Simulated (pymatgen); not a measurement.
# X-ray and neutron powder patterns of BaSi₆

BaSi₆ in the orthorhombic space group Cmcm, with a = 4.479 Å, b = 10.368 Å and c = 11.963 Å. The two patterns below are simulations from the same structure, for Cu Kα₁ radiation (1.5406 Å) and neutrons of 2.41 Å (without magnetic scattering). The axis Q = 4π sin θ/λ doesn’t depend on the wavelength, so lines of the same planes stand at the same place.

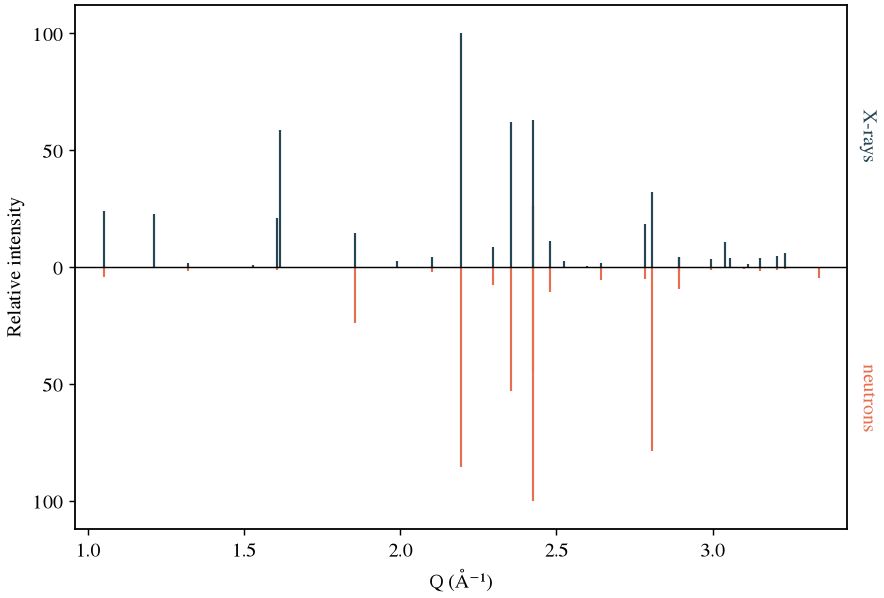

In the range that both cover, (113) (d = 2.863 Å) is the strongest line with X-rays and (024) (d = 2.591 Å) with neutrons. (200) goes from 32 % with X-rays to 79 % with neutrons. X-rays scatter from electrons, so Ba with 56 of them outweighs Si with 14, and the atoms' scattering falls off towards high Q. Neutrons scatter from nuclei, without such a fall-off, and with scattering lengths that have nothing to do with the number of electrons: 5.1 fm for Ba and 4.1 fm for Si. The X-ray pattern was computed with B factors of 0.9 to 1.1 Å², the neutron pattern with the atoms at rest. Both patterns are scaled to their strongest line in the range shown, and some weak lines are left out.

Run times and hardware (pymatgen, BaSi6), all on 1 thread of Arm Neoverse V1, shared host:

| run | wall time |
| --- | --- |
| X-ray powder pattern | 1.5 s |
| neutron powder pattern | 1.5 s |
